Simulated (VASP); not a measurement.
# Gap of GaCuSe2, level by level, part 4 of 5

Which functional reproduces the measured band gap of GaCuSe2, and what does it cost? The start is a cell from a database of measured crystal structures.

VASP 6.6.1, plane waves and PAW; the level of theory is named at each step.

So far, least gap on mesh and path (eV): step 2 (bands, level LDA) 0.121; step 4 (bands, level PBE) 0.250; step 5 (bands, level r2SCAN) 0.630; step 6 (bands, level TB-mBJ) 1.13; step 7 (bands, level BLYP) 0.243.

### Step 8. Bands with TPSS

This step: TPSS; plane waves and PAW (Ga_d, Cu, Se) (VASP 6.6.1).

TPSS is an older meta-GGA.

INCAR reads:

```
SYSTEM = GaCuSe2
PREC = Accurate
ENCUT = 400
EDIFF = 1E-06
NELM = 100
ISMEAR = 0
SIGMA = 0.02
LREAL = .FALSE.
ALGO = Normal
METAGGA = TPSS
LASPH = .TRUE.
NBANDS = 56
LORBIT = 11
LWAVE = .FALSE.
LCHARG = .FALSE.
KPAR = 8
```

POSCAR reads:

```
GaCuSe2
1.0
   -2.8095500000      2.8095500000      5.5130000000
    2.8095500000     -2.8095500000      5.5130000000
    2.8095500000      2.8095500000     -5.5130000000
Ga Cu Se
2 2 4
Direct
    0.5000000000      0.5000000000      0.0000000000
    0.2500000000      0.7500000000      0.5000000000
    0.0000000000      0.0000000000      0.0000000000
    0.7500000000      0.2500000000      0.5000000000
    0.3750000000      0.3756200000      0.5006200000
    0.6243800000      0.1250000000      0.9993800000
    0.8750000000      0.8743800000      0.4993800000
    0.1256200000      0.6250000000      0.0006200000
```

KPOINTS reads:

```
Automatic mesh
0
Gamma
4 4 4
0 0 0
```

KPOINTS_OPT reads:

```
Line mode
12
Line-mode
Reciprocal
  0.00000000   0.00000000   0.00000000 GAMMA
  0.00000000   0.00000000   0.50000000 X

  0.00000000   0.00000000   0.50000000 X
 -0.12985765   0.12985765   0.50000000 Y

 -0.12985765   0.12985765   0.50000000 Y
 -0.31492883   0.31492883   0.31492883 S

 -0.31492883   0.31492883   0.31492883 S
  0.00000000   0.00000000   0.00000000 GAMMA

  0.00000000   0.00000000   0.00000000 GAMMA
  0.50000000   0.50000000  -0.50000000 Z

  0.50000000   0.50000000  -0.50000000 Z
  0.31492883   0.68507117  -0.31492883 S1

  0.31492883   0.68507117  -0.31492883 S1
  0.00000000   0.50000000   0.00000000 N

  0.00000000   0.50000000   0.00000000 N
  0.25000000   0.25000000   0.25000000 P

  0.25000000   0.25000000   0.25000000 P
  0.50000000   0.50000000  -0.12985765 Y1

  0.50000000   0.50000000  -0.12985765 Y1
  0.50000000   0.50000000  -0.50000000 Z

  0.00000000   0.00000000   0.50000000 X
  0.25000000   0.25000000   0.25000000 P
```

The projector-augmented-wave data sets are Ga_d, Cu and Se (PBE family, release 64).

Run with:

```console
> mpirun -np 8 vasp_std
```

The program printed:

```text
[... set-up lines as in an earlier step ...]
 entering main loop
       N       E                     dE             d eps       ncg     rms          rms(c)
DAV:   1     0.585601868413E+03    0.58560E+03   -0.25705E+04  1608   0.145E+03
DAV:   2     0.178795202936E+02   -0.56772E+03   -0.52405E+03  1528   0.449E+02
DAV:   3    -0.891415367591E+02   -0.10702E+03   -0.10274E+03  1728   0.158E+02
DAV:   4    -0.954383621337E+02   -0.62968E+01   -0.62469E+01  1912   0.410E+01
[...]
DAV:  15    -0.949065464619E+02   -0.29999E-05   -0.93870E-06  1904   0.236E-02    0.877E-03
DAV:  16    -0.949065553012E+02   -0.88393E-05   -0.30451E-05  1504   0.306E-02    0.480E-03
DAV:  17    -0.949065555969E+02   -0.29572E-06   -0.98080E-07  1376   0.118E-02
   1 F= -.94906556E+02 E0= -.94906556E+02  d E =-.515783E-31
 Start KPOINTS_OPT (optional k-point list driver)
k-point batch [1-13\132]
       N       E                     dE             ncg
DAV:   1     0.558177928090E+04   -0.61028E+04     1592
DAV:   2    -0.189842122661E+04   -0.74802E+04     1504
DAV:   3    -0.337365445251E+04   -0.14752E+04     1704
DAV:   4    -0.346430087091E+04   -0.90646E+02     1880
DAV:   5    -0.346687050793E+04   -0.25696E+01     1784
DAV:   6    -0.346698362400E+04   -0.11312E+00     2144
DAV:   7    -0.346698595768E+04   -0.23337E-02     1920
DAV:   8    -0.346698602706E+04   -0.69377E-04     2176
DAV:   9    -0.346698602781E+04   -0.74849E-06     1256
[...]
k-point batch [131-132\132]
       N       E                     dE             ncg
DAV:   1     0.183421473990E+05   -0.24236E+04      248
DAV:   2     0.172054875015E+05   -0.11367E+04      240
DAV:   3     0.169756421352E+05   -0.22985E+03      256
DAV:   4     0.169620688174E+05   -0.13573E+02      296
DAV:   5     0.169616724997E+05   -0.39632E+00      280
DAV:   6     0.169616572480E+05   -0.15252E-01      312
DAV:   7     0.169616567614E+05   -0.48661E-03      304
DAV:   8     0.169616567290E+05   -0.32319E-04      328
DAV:   9     0.169616567289E+05   -0.16208E-06      224
```

It took 3.9 min on 8 MPI ranks of Intel Xeon 6975P-C (Granite Rapids), shared host; peak memory 3.6 GiB; 31 min of CPU time.

Parts of OUTCAR (step 8):

```text
  Total        1.4268451      1.4268451      1.5625846      0.0000000      0.0000000      0.0000000
  in kB       13.1330587     13.1330587     14.3824414      0.0000000      0.0000000      0.0000000
  external PRESSURE =      13.5495196 kB  Pullay stress =       0.0000000 kB

 POSITION                                       TOTAL-FORCE (eV/Angst)
 -----------------------------------------------------------------------------------
      0.00000      0.00000      5.51300        -0.000000      0.000000      0.000000
      2.80955     -0.00000      2.75650        -0.000000     -0.000000     -0.000000
      0.00000      0.00000      0.00000        -0.000000      0.000000     -0.000000
     -0.00000      2.80955      2.75650        -0.000000     -0.000000      0.000000
      1.40826      1.40478      1.37825        -0.279441     -0.000000     -0.000000
      1.40477      4.21084     -1.37825        -0.000000      0.279441     -0.000000
      1.40129      1.40477      6.89125         0.279441     -0.000000     -0.000000
      1.40478     -1.40129      4.13475        -0.000000     -0.279441     -0.000000
 -----------------------------------------------------------------------------------
    total drift:                               -0.000039     -0.000039     -0.000302

  FREE ENERGIE OF THE ION-ELECTRON SYSTEM (eV)
  ---------------------------------------------------
  free  energy   TOTEN  =       -94.9065555969 eV

  energy  without entropy=      -94.9065555969  energy(sigma->0) =      -94.90655560

[... 2 parts as in an earlier step ...]

[... 1 further part left out ...]
[key lines of the parts left out:]
E-fermi :   4.1361
```

Electronic bands along the path, in eV, zero at the valence-band top; v1 is the highest filled band, c1 the lowest empty one:

| point | v4 | v3 | v2 | v1 | c1 | c2 | c3 | c4 |
| --- | --- | --- | --- | --- | --- | --- | --- | --- |
| Γ | -1.51 | -0.13 | -0.13 | 0.00 | 0.37 | 1.95 | 2.35 | 4.12 |
| X | -0.81 | -0.81 | -0.50 | -0.50 | 1.30 | 1.30 | 3.47 | 3.47 |
| Y | -0.85 | -0.85 | -0.69 | -0.69 | 1.58 | 1.58 | 3.99 | 3.99 |
| S | -1.40 | -1.18 | -0.73 | -0.55 | 2.06 | 2.53 | 2.60 | 3.54 |
| Γ | -1.51 | -0.13 | -0.13 | 0.00 | 0.37 | 1.95 | 2.35 | 4.12 |
| Z | -1.22 | -1.22 | -0.91 | -0.91 | 1.94 | 1.94 | 2.01 | 2.01 |
| S1 | -1.40 | -1.18 | -0.73 | -0.55 | 2.06 | 2.53 | 2.60 | 3.54 |
| N | -1.33 | -1.21 | -1.09 | -0.55 | 2.31 | 2.69 | 3.33 | 4.27 |
| P | -0.85 | -0.85 | -0.67 | -0.67 | 1.73 | 1.73 | 3.20 | 3.20 |
| Y1 | -0.85 | -0.85 | -0.69 | -0.69 | 1.58 | 1.58 | 3.99 | 3.99 |
| Z | -1.22 | -1.22 | -0.91 | -0.91 | 1.94 | 1.94 | 2.01 | 2.01 |
| jump to X | -0.81 | -0.81 | -0.50 | -0.50 | 1.30 | 1.30 | 3.47 | 3.47 |
| P | -0.85 | -0.85 | -0.67 | -0.67 | 1.73 | 1.73 | 3.20 | 3.20 |

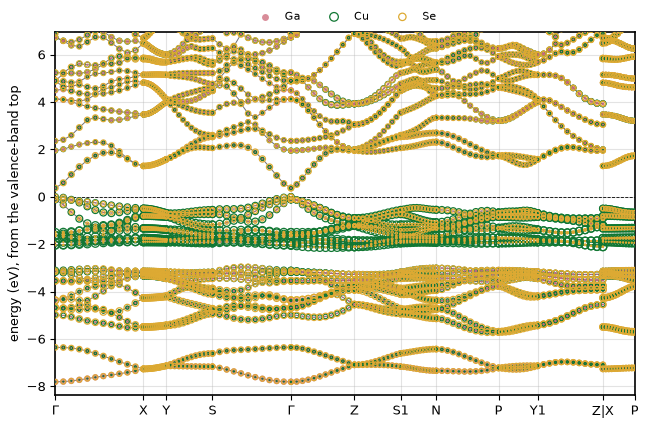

Electronic bands along the path; dots are coloured as in the legend, and their area grows with the weight.

The gap is 0.37 eV, direct at Γ. Against LDA that is +0.24 eV; this run took 3.3 times the core time. The gap lies -1.33 eV from the measured 1.70 eV.

### Step 9. Starting orbitals for the hybrid

This step: PBE; plane waves and PAW (Ga_d, Cu, Se) (VASP 6.6.1).

A hybrid converges badly from random orbitals, so a cheap semilocal run writes a WAVECAR on the same mesh first.

INCAR reads:

```
SYSTEM = GaCuSe2
PREC = Accurate
ENCUT = 400
EDIFF = 1E-05
NELM = 100
ISMEAR = 0
SIGMA = 0.02
LREAL = .FALSE.
ALGO = Normal
GGA = PE
NBANDS = 44
LASPH = .TRUE.
LORBIT = 11
LWAVE = .TRUE.
LCHARG = .FALSE.
KPAR = 8
```

POSCAR is that of step 8.

KPOINTS is that of step 8.

Run with:

```console
> mpirun -np 8 vasp_std
```

The program printed:

```text
[... set-up lines as in an earlier step ...]
 entering main loop
       N       E                     dE             d eps       ncg     rms          rms(c)
DAV:   1     0.655787534187E+03    0.65579E+03   -0.27029E+04  1168   0.182E+03
DAV:   2     0.859782890584E+02   -0.56981E+03   -0.55254E+03  1160   0.495E+02
DAV:   3    -0.238045327852E+02   -0.10978E+03   -0.10712E+03  1420   0.193E+02
DAV:   4    -0.322625275698E+02   -0.84580E+01   -0.83556E+01  1544   0.531E+01
DAV:   5    -0.325677012181E+02   -0.30517E+00   -0.30445E+00  1564   0.108E+01    0.116E+01
DAV:   6    -0.325982220154E+02   -0.30521E-01   -0.30038E+01  1588   0.836E+01    0.867E+00
DAV:   7    -0.309337753504E+02    0.16644E+01   -0.72704E+00  1516   0.638E+01    0.364E+00
DAV:   8    -0.311178593792E+02   -0.18408E+00   -0.30911E+00  1736   0.197E+01    0.292E+00
DAV:   9    -0.310207204957E+02    0.97139E-01   -0.98102E-01  1608   0.160E+01    0.495E-01
DAV:  10    -0.310210427581E+02   -0.32226E-03   -0.58462E-02  1580   0.392E+00    0.147E-01
DAV:  11    -0.310223321295E+02   -0.12894E-02   -0.95905E-03  1780   0.112E+00    0.125E-01
DAV:  12    -0.310221125496E+02    0.21958E-03   -0.14348E-03  1656   0.698E-01    0.253E-02
DAV:  13    -0.310221306986E+02   -0.18149E-04   -0.17931E-04  1272   0.669E-02    0.120E-02
DAV:  14    -0.310221380176E+02   -0.73190E-05   -0.33669E-05  1060   0.802E-02
   1 F= -.31022138E+02 E0= -.31022138E+02  d E =-.709465E-13
 writing wavefunctions
```

Wall time 13 s (8 MPI ranks); peak memory 2.8 GiB.

OUTCAR, selected parts (step 9):

```text
   k-points           NKPTS =     13   k-points in BZ     NKDIM =     13   number of bands    NBANDS=     44

   NELECT =      72.0000    total number of electrons

 E-fermi :   4.1319

 k-point     1 :       0.0000    0.0000    0.0000
  band No.  band energies     occupation
    ...
     32       2.3984      2.00000
     33       2.5054      2.00000
     34       3.9115      2.00000
     35       3.9115      2.00000
     36       4.0389      2.00000
     37       4.2872      0.00000
     38       5.9519      0.00000
     39       6.3194      0.00000
     40       8.0332      0.00000
     41       8.0332      0.00000
    ...

  Total        2.7797759      2.7797759      2.9443611      0.0000000     -0.0000000      0.0000000
  in kB       25.5857916     25.5857916     27.1006772      0.0000000     -0.0000000      0.0000000
  external PRESSURE =      26.0907534 kB  Pullay stress =       0.0000000 kB

 POSITION                                       TOTAL-FORCE (eV/Angst)
 -----------------------------------------------------------------------------------
      0.00000      0.00000      5.51300         0.000000     -0.000000     -0.000000
      2.80955     -0.00000      2.75650         0.000000     -0.000000      0.000000
      0.00000      0.00000      0.00000        -0.000000     -0.000000     -0.000000
     -0.00000      2.80955      2.75650        -0.000000     -0.000000     -0.000000
      1.40826      1.40478      1.37825        -0.374328     -0.000000     -0.000000
      1.40477      4.21084     -1.37825         0.000000      0.374328      0.000000
      1.40129      1.40477      6.89125         0.374328     -0.000000      0.000000
      1.40478     -1.40129      4.13475        -0.000000     -0.374328     -0.000000
 -----------------------------------------------------------------------------------
    total drift:                               -0.000013     -0.000013     -0.000019

  FREE ENERGIE OF THE ION-ELECTRON SYSTEM (eV)
  ---------------------------------------------------
  free  energy   TOTEN  =       -31.0221380176 eV

  energy  without entropy=      -31.0221380176  energy(sigma->0) =      -31.02213802

[... 8 parts as in an earlier step ...]

[... 8 further parts left out ...]
```

The gap is read on the k-mesh alone, so it is an upper bound where the band edges lie off the mesh. At this level the cell is under a pressure of 2.6 GPa, so at these settings it is away from equilibrium.

Numbers from this step:

* electronic steps: 14
* bands: 44
* free energy (TOTEN): -31.02 eV
* Fermi energy: 4.132 eV
* pressure: 2.609 GPa
* gap on the k-mesh: 0.2483 eV
* least direct gap on the k-mesh: 0.2483 eV

Force by atom:

| atom | x (eV/Å) | y (eV/Å) | z (eV/Å) | size |
| --- | --- | --- | --- | --- |
| Ga1 | 0.000 | 0.000 | 0.000 | 0.000 |
| Ga2 | 0.000 | 0.000 | 0.000 | 0.000 |
| Cu3 | 0.000 | 0.000 | 0.000 | 0.000 |
| Cu4 | 0.000 | 0.000 | 0.000 | 0.000 |
| Se5 | -0.374 | 0.000 | 0.000 | 0.374 |
| Se6 | 0.000 | 0.374 | 0.000 | 0.374 |
| Se7 | 0.374 | 0.000 | 0.000 | 0.374 |
| Se8 | 0.000 | -0.374 | 0.000 | 0.374 |

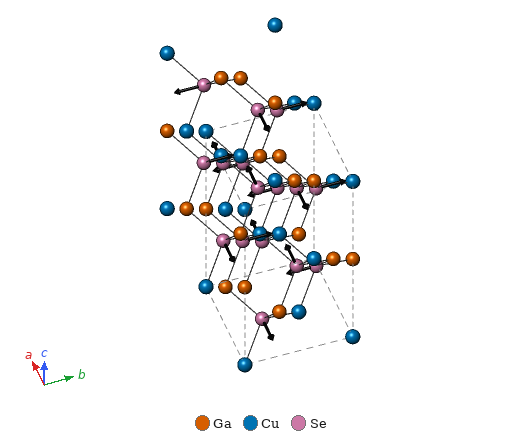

Force as arrows, the longest 0.374 eV/Å. Bonds to atoms that aren't drawn are left out. 2×1×1 conventional cells are drawn. Some periodic images of atoms are drawn too.

### Step 10. Bands with HSE06

This step: HSE06; plane waves and PAW (Ga_d, Cu, Se) (VASP 6.6.1).

HSE06 mixes in a quarter of exact exchange at short range, at far higher cost; in semiconductors this cures much of the gap error, while metals seldom gain.

INCAR reads:

```
SYSTEM = GaCuSe2
PREC = Accurate
ENCUT = 400
EDIFF = 1E-06
NELM = 100
ISMEAR = 0
SIGMA = 0.02
LREAL = .FALSE.
ALGO = Normal
LHFCALC = .TRUE.
AEXX = 0.25
GGA = PE
HFSCREEN = 0.2
LASPH = .TRUE.
NBANDS = 44
PRECFOCK = Fast
LORBIT = 11
LWAVE = .FALSE.
LCHARG = .FALSE.
KPAR = 8
```

POSCAR is that of step 9.

KPOINTS is that of step 9.

Changes to KPOINTS_OPT since step 8:

```diff
@@ -1,3 +1,3 @@
 Line mode
-12
+6
 Line-mode
```

The run starts from files that an earlier step left in the folder.

Run with:

```console
> mpirun -np 8 vasp_std
```

The program printed:

```text
[banner, memory and clock lines left out]
running    8 mpi-ranks, on    1 nodes
[...]
[... a notice as in an earlier step ...]

 LDA part: xc-table for (Slater+PW92), standard interpolation
 found WAVECAR, reading the header
 POSCAR, INCAR and KPOINTS ok, starting setup
[...]
reading WAVECAR
 the WAVECAR file was read successfully
 initial charge from wavefunction
 entering main loop
       N       E                     dE             d eps       ncg     rms          rms(c)
DAV:   1    -0.370092030652E+02   -0.37009E+02   -0.33307E+00  1760   0.461E+01    0.322E+00
DAV:   2    -0.368414025469E+02    0.16780E+00   -0.22493E+00  1472   0.368E+01    0.259E+00
DAV:   3    -0.368794629783E+02   -0.38060E-01   -0.26055E-01  1304   0.306E+00    0.169E+00
DAV:   4    -0.368733841944E+02    0.60788E-02   -0.49953E-02  1412   0.521E+00    0.999E-01
[...]
DAV:   9    -0.368729557353E+02    0.10303E-04   -0.96222E-06  1548   0.522E-02    0.489E-02
DAV:  10    -0.368729524114E+02    0.33239E-05   -0.22918E-06   864   0.128E-02    0.277E-02
DAV:  11    -0.368729514140E+02    0.99734E-06   -0.10878E-06   732   0.826E-03
   1 F= -.36872951E+02 E0= -.36872951E+02  d E =-.572454E-12
 Start KPOINTS_OPT (optional k-point list driver)
k-point batch [1-13\66]
       N       E                     dE             ncg
DAV:   1     0.556535158710E+04   -0.11174E+05     1192
DAV:   2    -0.326201097468E+04   -0.88274E+04     1192
DAV:   3    -0.482994505079E+04   -0.15679E+04     1312
DAV:   4    -0.497322262096E+04   -0.14328E+03     1576
[...]
DAV:   8    -0.497922710082E+04   -0.58248E-04     1640
DAV:   9    -0.497922710212E+04   -0.13002E-05     1016
DAV:  10    -0.497922710229E+04   -0.16890E-06     1000
[...]
k-point batch [27-39\66]
       N       E                     dE             ncg
DAV:   1     0.558005272711E+04   -0.92523E+04     1164
DAV:   2    -0.327154918166E+04   -0.88516E+04     1176
DAV:   3    -0.484337314677E+04   -0.15718E+04     1308
DAV:   4    -0.499274190632E+04   -0.14937E+03     1568
DAV:   5    -0.499910515403E+04   -0.63632E+01     1608
DAV:   6    -0.499928224919E+04   -0.17710E+00     1720
DAV:   7    -0.499928666643E+04   -0.44172E-02     1744
```

The job ended after 81 min (8 MPI ranks).

The run was cut off at its time limit.

More ranks or a longer limit would be the way on.

### Step 11. Bands with HSEsol

This step: HSEsol; plane waves and PAW (Ga_d, Cu, Se) (VASP 6.6.1).

HSEsol is the screened hybrid built on PBEsol.

Changes to INCAR since step 10:

```diff
@@ -11,3 +11,3 @@
 AEXX = 0.25
-GGA = PE
+GGA = PS
 HFSCREEN = 0.2
```

POSCAR is that of step 10.

KPOINTS is that of step 10.

KPOINTS_OPT is that of step 10.

Run with:

```console
> mpirun -np 8 vasp_std
```

The program printed:

```text
[banner, memory and clock lines left out]
running    8 mpi-ranks, on    1 nodes
[...]
[... a notice as in an earlier step ...]

 [... a notice as in an earlier step ...]

 LDA part: xc-table for (Slater+PW92), standard interpolation
 found WAVECAR, reading the header
 POSCAR, INCAR and KPOINTS ok, starting setup
[...]
reading WAVECAR
 the WAVECAR file was read successfully
 initial charge from wavefunction
 entering main loop
       N       E                     dE             d eps       ncg     rms          rms(c)
DAV:   1    -0.392301715839E+02   -0.39230E+02   -0.25171E+00  1848   0.412E+01    0.286E+00
DAV:   2    -0.391232165553E+02    0.10696E+00   -0.17782E+00  1568   0.319E+01    0.218E+00
DAV:   3    -0.391487290904E+02   -0.25513E-01   -0.19051E-01  1304   0.264E+00    0.137E+00
DAV:   4    -0.391447495489E+02    0.39795E-02   -0.40122E-02  1420   0.439E+00    0.772E-01
[...]
DAV:  10    -0.391442115425E+02    0.37903E-05   -0.13299E-06   704   0.135E-02    0.185E-02
DAV:  11    -0.391442101573E+02    0.13852E-05   -0.10037E-06   716   0.959E-03    0.100E-02
DAV:  12    -0.391442096624E+02    0.49486E-06   -0.81670E-07   676   0.135E-02
   1 F= -.39144210E+02 E0= -.39144210E+02  d E =-.263167E-25
 Start KPOINTS_OPT (optional k-point list driver)
k-point batch [1-13\66]
       N       E                     dE             ncg
DAV:   1     0.544842998868E+04   -0.11291E+05     1192
DAV:   2    -0.336226276682E+04   -0.88107E+04     1192
DAV:   3    -0.492988515553E+04   -0.15676E+04     1312
DAV:   4    -0.507387810967E+04   -0.14399E+03     1584
[...]
DAV:   8    -0.507988700153E+04   -0.55088E-04     1600
DAV:   9    -0.507988700282E+04   -0.12877E-05     1024
DAV:  10    -0.507988700299E+04   -0.16643E-06      984
[...]
k-point batch [27-39\66]
       N       E                     dE             ncg
DAV:   1     0.546557101310E+04   -0.93667E+04     1164
DAV:   2    -0.338366697111E+04   -0.88492E+04     1184
DAV:   3    -0.494526502289E+04   -0.15616E+04     1304
DAV:   4    -0.509372308400E+04   -0.14846E+03     1568
DAV:   5    -0.510006094390E+04   -0.63379E+01     1608
DAV:   6    -0.510023809350E+04   -0.17715E+00     1720
DAV:   7    -0.510024279009E+04   -0.46966E-02     1732
DAV:   8    -0.510024288129E+04   -0.91197E-04     1564
```

Elapsed: 81 min, on 8 MPI ranks.

The run was cut off at its time limit.

More ranks or a longer limit would be the way on.

(Continued in part 5 of 5.)

[Lines on the potential files, build, host, timing and source positions are cut from VASP's logs without a mark.]

[Logs are printed without paths, hosts, clocks, repeated set-up lines and the standing remarks that a program may print on its own settings, such as how far it seeks lower states.]

[Hosts, paths, dates, database ids (printed as entryN), source tags and the programs' standing remarks are cut or masked in the printed files.]

[A measured line is paired with the nearest computed mode of its activity, which favours agreement.]

[In band tables of VASP the shares of atoms and orbitals are scaled to a sum of 1 inside the atoms' spheres.]
